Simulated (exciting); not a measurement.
Two BSE runs for the F K edge of LiAsF6, space group R-3. Run A: exciting, all-electron LAPW+lo, LDA, exchange and screened direct term (singlet BSE), 3×3×3 shifted k points, 31 conduction bands, |G+q| up to 3 bohr⁻¹, full RPA screening with nempty = 60, Lorentzian half width 0.45 eV. Run B has a fault in its input.

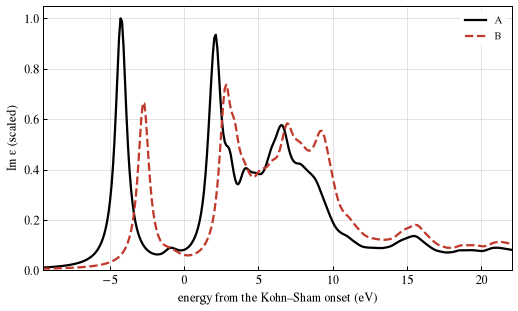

Energy from the Kohn–Sham onset, core level to the lowest empty state found on the meshes used; one zero for both, scaled to A's maximum.

**Question.** What most likely went wrong in run B?

The cutoff of the kernels is far too low (cutoff of the kernels (bohr⁻¹) from 3 to 0.6). Against run A the r.m.s. difference is 65 %. Moving the earlier curve by +1.3 eV leaves 32 %. The highest maximum lies at 2.8 eV (0.74), against -4.3 eV (1.00). The first bright state moves from -4.24 to -2.72 eV. The kernels miss the short-range part of the Coulomb interaction, its components above their cutoff. Other settings could leave a like mark; this is the change that was made.

Measured cost of this study's runs, whether or not they are used above (exciting, LDA, LAPW, LiAsF6, 8 atoms, k-mesh 3×3×3), all on 4 MPI ranks of Intel Xeon at 2.50GHz (Skylake/Cascade Lake), shared host:

| run | empty bands | runs | wall time |
| --- | --- | --- | --- |
| SCF | – | 2 | 2.9 to 3.3 min each |
| core-level BSE | 31 | 1 | 25 min |
| core-level BSE (altered settings) | 31 | 1 | 4 min |

Each time is that of one step. Some steps read the files of earlier runs, which need not all be listed here.

[Hosts, paths, dates, database ids (printed as entryN), source tags and the programs' standing remarks are cut or masked in the printed files.]
